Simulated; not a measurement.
# Run report: YCo2GeSi, geometry relaxation (part 1 of 2)

YCo2GeSi (5 atoms in the cell), computed with DFT PBE, scalar-relativistic, plane waves, PAW, no spin polarisation.

The structure derives from a Materials Project entry. It belongs to a series of runs on one base structure; here: Eu -> Y on all its sites, cell and atoms relaxed. Figures and captions count atoms from 1; the log counts them from 0 in places.

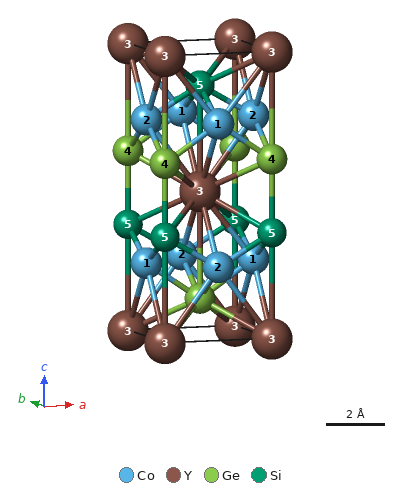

**Figure 1.** The structure as given in the input (ball-and-stick view of the cell 2 times as large as that of the calculation, set on its symmetry axes, seen slightly off an axis; atoms are numbered from 1 in the order of the input). An atom can appear more than once, as a periodic image.

### Input file
```yaml
crystal:
  lattice:
    - [-1.9539376898, 1.9539376898, 4.9928393639]
    - [1.9539376898, -1.9539376898, 4.9928393639]
    - [1.9539376898, 1.9539376898, -4.9928393639]
  atoms:
    - { symbol: Co, position: [0.7550383657, 0.2550383657, 0.5] }
    - { symbol: Co, position: [0.2550383657, 0.7550383657, 0.5] }
    - { symbol: "Y", position: [0.9975386583, 0.9975386583, 0.0] }
    - { symbol: Ge, position: [0.6244793732, 0.6244793732, 0.0] }
    - { symbol: Si, position: [0.367905237, 0.367905237, 0.0] }
basis:
  ecutwfc: 420
kpoints:
  mp_grid: { grid: [12, 12, 12] }
hamiltonian:
  xc: pbe
scf:
  occupations: { method: gaussian, width: 0.05 }
output:
  forces: true
  stress: true
  eigenvalues: true
relax:
  adjacent_minimum: "off"
  f_tol: 0.01
  max_steps: 50
  cell: { stress_tol: 0.1 }
```

Launch command:
```bash
dft run input.yaml --threads 8 --pin off --max-ram 14336MiB --backend cpu --events-out ev --progress --plain --runs-dir out
```

### The program's output
```
basis.fft_grid_basis auto: the FFT boxes are laid along the combinations [[1, 0, 1], [0, 1, 1], [0, 0, 1]] of the cell's own vectors, 3.908, 3.908 and 5.707 Å long. The dense box has 27×27×40 points. Along the cell's own vectors, as sized, it would have 40×40×40, 2.19 times as many. Of the 8 symmetry operations that the crystal satisfies within crystal.symmetry.tolerance (time reversal apart; of a slab, those that keep its plane) the dense box along the cell's own vectors carries 8, and the one as laid loses 6 of those. basis.fft_grid_basis: typed keeps the cell's own vectors: state it where this run's energies or levels are differenced outside the engine with another run's, or held beside a run that keeps those vectors.
Engine: dft, aarch64-unknown-linux-gnu
Pseudopotentials: kind: paw
Pseudopotential: Co, paw, valence charge 17, recommended cutoff 420 eV (normal), Co.paw
Pseudopotential: Y, paw, valence charge 11, recommended cutoff 420 eV (normal), Y.paw
Pseudopotential: Ge, paw, valence charge 14, recommended cutoff 420 eV (normal), Ge.paw
Pseudopotential: Si, paw, valence charge 4, recommended cutoff 420 eV (normal), Si.paw
Functional definition: PBE
  parameter kappa = 0.804
  parameter beta = 0.06672455060314922
  exchange = pbe_x(kappa = kappa, mu = beta*pi^2/3)
  correlation = pbe_c(beta = beta)
Crystal: 5 atoms, lattice volume = 76.248 Å³
Basis set: ecut = 420 eV, 1517 PW (Γ), FFT grids on a1+a3, a2+a3, a3, exchange–correlation on 54×54×80 points (8 copies of the dense FFT grid, shifted against one another)
Bands: 38, of which v1, the nominal top of the filled ones, is band 32 counted from 1 (31 counted from 0)
Symmetry: 8 space group operations
Space group: I4mm (ITA 107), of the structure as read, at distance tolerance 4.2e-5 Å
k-points: 163 of 1728 (time reversal used)
Non-local potential: Co, projectors of the file, l = 0: 3, l = 1: 2, l = 2: 3, l = 3: 1
Non-local potential: Y, projectors of the file, l = 0: 3, l = 1: 2, l = 2: 2, l = 3: 1
Non-local potential: Ge, projectors of the file, l = 0: 2, l = 1: 2, l = 2: 3, l = 3: 1
Non-local potential: Si, projectors of the file, l = 0: 2, l = 1: 2, l = 2: 2
PAW form: soft (Blöchl's): semilocal exchange-correlation on the pseudo side does not see the compensation charge
PAW one-centre angular grid: Co, 590 points (default); XC on 64 Gauss nodes
PAW one-centre angular grid: Y, 590 points (default); XC on 64 Gauss nodes
PAW one-centre angular grid: Ge, 590 points (default); XC on 64 Gauss nodes
PAW one-centre angular grid: Si, 110 points (default); XC on 64 Gauss nodes
Initial density: superposition of atomic densities (neutral atoms: chi_scale 0, normalization atom), corrected by the library's trained network
Initial wavefunctions: pseudopotential atomic-orbital guess
Functional: x = pbe(κ = 0.804, μ = 0.2195149727645171), c = pbe(β = 0.06672455060314922)
SCF iter   1: F=—  HF=-19035.389574 eV  |F-HF|=—  |Δ(HF+E_count)|=         —  Δρ=4.22e-3  dr2=1.15e-2  ethr=1.77e-3  ⟨swp⟩=6.1  Hψ=23443  notcnv=0  defer=4
preconditioner: auto → Kerker (q_TF=auto, 2.643 Å⁻¹)  [metal: Δε(μ)=0.014 eV  Ē_g=12.951 eV  σ=0.050 eV  W_gap=0.16  n_scr=32 (ndim 8)  ℏωp=28.5 eV  f_vac=0.000  D(μ)=2.04/eV (n_scr^D=10)]
SCF iter   2: F=—  HF=-19035.388802 eV  |F-HF|=—  |Δ(HF+E_count)|=   7.71e-4  Δρ=1.79e-3  dr2=4.47e-3  ethr=1.82e-5  ⟨swp⟩=2.0  Hψ=8201  notcnv=0  defer=13
SCF iter   3: F=—  HF=-19035.388233 eV  |F-HF|=—  |Δ(HF+E_count)|=   5.70e-4  Δρ=5.09e-4  dr2=6.62e-4  ethr=7.09e-6  ⟨swp⟩=1.1  Hψ=6005  notcnv=0  defer=13
SCF iter   4: F=—  HF=-19035.388090 eV  |F-HF|=—  |Δ(HF+E_count)|=   1.43e-4  Δρ=1.88e-4  dr2=5.19e-5  ethr=1.05e-6  ⟨swp⟩=2.0  Hψ=7966  notcnv=0  defer=13
SCF iter   5: F=—  HF=-19035.388103 eV  |F-HF|=—  |Δ(HF+E_count)|=   1.31e-5  Δρ=1.05e-4  dr2=6.73e-6  ethr=8.23e-8  ⟨swp⟩=2.0  Hψ=8009  notcnv=0  defer=13
SCF iter   6: F=—  HF=-19035.388103 eV  |F-HF|=—  |Δ(HF+E_count)|=   2.81e-7  Δρ=2.99e-5  dr2=4.85e-7  ethr=1.07e-8  ⟨swp⟩=2.4  Hψ=8977  notcnv=0  defer=14
SCF iter   7: F=—  HF=-19035.388103 eV  |F-HF|=—  |Δ(HF+E_count)|=   3.52e-8  Δρ=1.15e-5  dr2=7.32e-8  ethr=1.59e-10  ⟨swp⟩=7.9  Hψ=25461  notcnv=0
SCF iter   8: F=-19035.388103 eV  HF=-19035.388103 eV  |F-HF|=8.04e-9  |Δ(HF+E_count)|=   5.71e-8  Δρ=3.76e-6  dr2=5.91e-9  ethr=1.16e-10  ⟨swp⟩=4.0  Hψ=20129  notcnv=0
SCF 1 converged in 8 iterations: F = -19035.388103 eV  dr2 = 5.91e-9
  greatest PAW one-centre occupation: 1.000 electrons in one spin orbital (limit 2), on the Co atom at site 1 (counted from 0), in its partial waves of l = 1
relax step   1: F+E_penalty+E_count = -19035.38810252 eV  Δ(F+E_penalty+E_count) = +0.000e0 eV  max|allowed force component| = 3.894e-2 eV/Å  Δτ_max = 0.0000 Å  P = +0.097 GPa  Ω = 76.248 Å³  (8 SCF iters, dr2 threshold 1.00e-7 eV, accepted)
Crystal: 5 atoms, lattice volume = 76.255 Å³
Initial density: handed on by an earlier stage of this run
Initial wavefunctions: those handed on with the density
iter 1 solved again at ethr=4.13e-9 eV; its pass at ethr=3.10e-3 eV (dr2=2.60e-6 eV) is discarded
SCF iter   1: F=—  HF=-19035.388182 eV  |F-HF|=—  |Δ(HF+E_count)|=         —  Δρ=7.99e-5  dr2=3.52e-6  ethr=4.13e-9  ⟨swp⟩=3.0  Hψ=28441  notcnv=0
preconditioner: auto → Kerker (q_TF=auto, 2.643 Å⁻¹)  [metal: Δε(μ)=0.015 eV  Ē_g=12.955 eV  σ=0.050 eV  W_gap=0.17  n_scr=32 (ndim 8)  ℏωp=28.5 eV  f_vac=0.000  D(μ)=2.25/eV (n_scr^D=14)]
SCF iter   2: F=—  HF=-19035.388180 eV  |F-HF|=—  |Δ(HF+E_count)|=   2.14e-6  Δρ=4.26e-5  dr2=1.27e-6  ethr=4.13e-9  ⟨swp⟩=1.0  Hψ=6195  notcnv=0
iter 3 did not close the SCF: its close was put off for the readings that it lacked (scf_convergence_deferred on its scf_iter line)
SCF iter   3: F=-19035.388179 eV  HF=-19035.388179 eV  |F-HF|=7.02e-8  |Δ(HF+E_count)|=   2.96e-7  Δρ=1.02e-5  dr2=8.80e-8  ethr=2.02e-9  ⟨swp⟩=2.0  Hψ=7844  notcnv=0
iter 4 did not close the SCF: its close was put off for the readings that it lacked (scf_convergence_deferred on its scf_iter line)
SCF iter   4: F=-19035.388179 eV  HF=-19035.388179 eV  |F-HF|=1.54e-8  |Δ(HF+E_count)|=   2.82e-8  Δρ=4.00e-6  dr2=1.41e-8  ethr=1.40e-10  ⟨swp⟩=2.0  Hψ=9863  notcnv=0
iter 5 did not close the SCF: its close was put off for the readings that it lacked (scf_convergence_deferred on its scf_iter line)
SCF iter   5: F=-19035.388179 eV  HF=-19035.388179 eV  |F-HF|=8.62e-10  |Δ(HF+E_count)|=   2.52e-9  Δρ=1.26e-6  dr2=1.26e-9  ethr=2.23e-11  ⟨swp⟩=2.0  Hψ=9075  notcnv=0
SCF iter   6: F=-19035.388179 eV  HF=-19035.388179 eV  |F-HF|=4.15e-10  |Δ(HF+E_count)|=  4.37e-11  Δρ=8.21e-7  dr2=5.74e-10  ethr=2.00e-12  ⟨swp⟩=1.0  Hψ=16614  notcnv=0
SCF 2 converged in 6 iterations: F = -19035.388179 eV  dr2 = 5.74e-10
  greatest PAW one-centre occupation: 1.000 electrons in one spin orbital (limit 2), on the Co atom at site 0 (counted from 0), in its partial waves of l = 1
relax step   2: F+E_penalty+E_count = -19035.38817943 eV  Δ(F+E_penalty+E_count) = -7.691e-5 eV  max|allowed force component| = 2.006e-2 eV/Å  Δτ_max = 0.0010 Å  P = +0.057 GPa  Ω = 76.255 Å³  energy of the carried Pulay correction = -2.808e-6 eV  (6 SCF iters, dr2 threshold 9.48e-8 eV, accepted)
Crystal: 5 atoms, lattice volume = 76.283 Å³
iter 1 solved again at ethr=6.93e-9 eV; its pass at ethr=3.10e-3 eV (dr2=4.36e-6 eV) is discarded
SCF iter   1: F=—  HF=-19035.388192 eV  |F-HF|=—  |Δ(HF+E_count)|=         —  Δρ=8.21e-5  dr2=5.11e-6  ethr=6.93e-9  ⟨swp⟩=2.0  Hψ=27221  notcnv=0
preconditioner: auto → Kerker (q_TF=auto, 2.643 Å⁻¹)  [metal: Δε(μ)=0.016 eV  Ē_g=12.953 eV  σ=0.050 eV  W_gap=0.18  n_scr=32 (ndim 8)  ℏωp=28.5 eV  f_vac=0.000  D(μ)=2.25/eV (n_scr^D=14)]
SCF iter   2: F=—  HF=-19035.388190 eV  |F-HF|=—  |Δ(HF+E_count)|=   2.30e-6  Δρ=4.05e-5  dr2=2.05e-6  ethr=6.93e-9  ⟨swp⟩=1.9  Hψ=7857  notcnv=0
SCF iter   3: F=—  HF=-19035.388190 eV  |F-HF|=—  |Δ(HF+E_count)|=   4.86e-7  Δρ=1.14e-5  dr2=2.28e-7  ethr=3.25e-9  ⟨swp⟩=2.0  Hψ=7835  notcnv=0
iter 4 did not close the SCF: its close was put off for the readings that it lacked (scf_convergence_deferred on its scf_iter line)
SCF iter   4: F=-19035.388189 eV  HF=-19035.388189 eV  |F-HF|=3.15e-8  |Δ(HF+E_count)|=   6.56e-8  Δρ=4.67e-6  dr2=2.04e-8  ethr=3.61e-10  ⟨swp⟩=2.0  Hψ=9866  notcnv=0
iter 5 did not close the SCF: its close was put off for the readings that it lacked (scf_convergence_deferred on its scf_iter line)
SCF iter   5: F=-19035.388189 eV  HF=-19035.388189 eV  |F-HF|=2.14e-9  |Δ(HF+E_count)|=   6.13e-9  Δρ=1.51e-6  dr2=2.65e-9  ethr=3.24e-11  ⟨swp⟩=2.3  Hψ=8487  notcnv=0
SCF iter   6: F=-19035.388189 eV  HF=-19035.388189 eV  |F-HF|=8.48e-10  |Δ(HF+E_count)|=  3.27e-11  Δρ=1.28e-6  dr2=1.08e-9  ethr=4.20e-12  ⟨swp⟩=2.0  Hψ=18532  notcnv=0
SCF 3 converged in 6 iterations: F = -19035.388189 eV  dr2 = 1.08e-9
relax step   3: F+E_penalty+E_count = -19035.38818948 eV  Δ(F+E_penalty+E_count) = -1.005e-5 eV  max|allowed force component| = 5.705e-4 eV/Å  Δτ_max = 0.0010 Å  P = -0.015 GPa  Ω = 76.283 Å³  energy of the carried Pulay correction = -1.364e-5 eV  (6 SCF iters, dr2 threshold 2.51e-8 eV, accepted)
Initial wavefunctions: pseudopotential atomic-orbital guess (no wavefunctions were taken with the density)
iter 1 solved again at ethr=2.08e-7 eV; its pass at ethr=3.10e-3 eV (dr2=1.31e-4 eV) is discarded
SCF iter   1: F=—  HF=-19035.387980 eV  |F-HF|=—  |Δ(HF+E_count)|=         —  Δρ=2.55e-4  dr2=1.02e-6  ethr=2.08e-7  ⟨swp⟩=3.1  Hψ=38540  notcnv=0
SCF iter   2: F=—  HF=-19035.388153 eV  |F-HF|=—  |Δ(HF+E_count)|=   1.74e-4  Δρ=1.30e-4  dr2=2.64e-7  ethr=1.63e-9  ⟨swp⟩=1.9  Hψ=7714  notcnv=0
SCF iter   3: F=—  HF=-19035.388200 eV  |F-HF|=—  |Δ(HF+E_count)|=   4.63e-5  Δρ=1.31e-6  dr2=5.16e-10  ethr=4.18e-10  ⟨swp⟩=1.1  Hψ=6210  notcnv=0
iter 4 did not close the SCF: its close was put off for the readings that it lacked (scf_convergence_deferred on its scf_iter line)
SCF iter   4: F=-19035.388200 eV  HF=-19035.388200 eV  |F-HF|=1.46e-11  |Δ(HF+E_count)|=  7.06e-10  Δρ=1.99e-7  dr2=3.48e-11  ethr=1.00e-12  ⟨swp⟩=2.1  Hψ=10341  notcnv=0
iter 5 did not close the SCF: its close was put off for the readings that it lacked (scf_convergence_deferred on its scf_iter line)
SCF iter   5: F=-19035.388200 eV  HF=-19035.388200 eV  |F-HF|=1.09e-11  |Δ(HF+E_count)|=  7.28e-12  Δρ=9.21e-8  dr2=1.03e-11  ethr=1.00e-12  ⟨swp⟩=1.0  Hψ=6194  notcnv=0
iter 6 did not close the SCF: its close was put off for the readings that it lacked (scf_convergence_deferred on its scf_iter line)
SCF iter   6: F=-19035.388200 eV  HF=-19035.388200 eV  |F-HF|=3.64e-12  |Δ(HF+E_count)|=    0.00e0  Δρ=3.51e-8  dr2=1.44e-12  ethr=1.00e-12  ⟨swp⟩=1.0  Hψ=6194  notcnv=0
iter 7 did not close the SCF: its close was put off for the readings that it lacked (scf_convergence_deferred on its scf_iter line)
SCF iter   7: F=-19035.388200 eV  HF=-19035.388200 eV  |F-HF|=7.28e-12  |Δ(HF+E_count)|=  7.28e-12  Δρ=2.25e-8  dr2=3.74e-13  ethr=1.00e-12  ⟨swp⟩=1.0  Hψ=6194  notcnv=0
SCF iter   8: F=-19035.388200 eV  HF=-19035.388200 eV  |F-HF|=3.64e-12  |Δ(HF+E_count)|=  3.64e-12  Δρ=8.26e-9  dr2=4.64e-14  ethr=1.00e-12  ⟨swp⟩=1.1  Hψ=13076  notcnv=0
SCF 4 converged in 8 iterations: F = -19035.388200 eV  dr2 = 4.64e-14
relax step   4: F+E_penalty+E_count = -19035.38819977 eV  Δ(F+E_penalty+E_count) = -1.029e-5 eV  max|allowed force component| = 5.731e-4 eV/Å  Δτ_max = 0.0000 Å  P = -0.015 GPa  Ω = 76.283 Å³  stress off target by 1.54e-2 GPa  SCF on the basis re-selected at this cell (its energy is not comparable with the rows above)  (8 SCF iters)
```

Run time: the PBE cell relaxation behind this (5 atoms in its input) took 30 s (wall time) on 8 threads of Arm Neoverse V1, with a peak memory of 0.76 GiB. The host was shared, and the program was a development build.
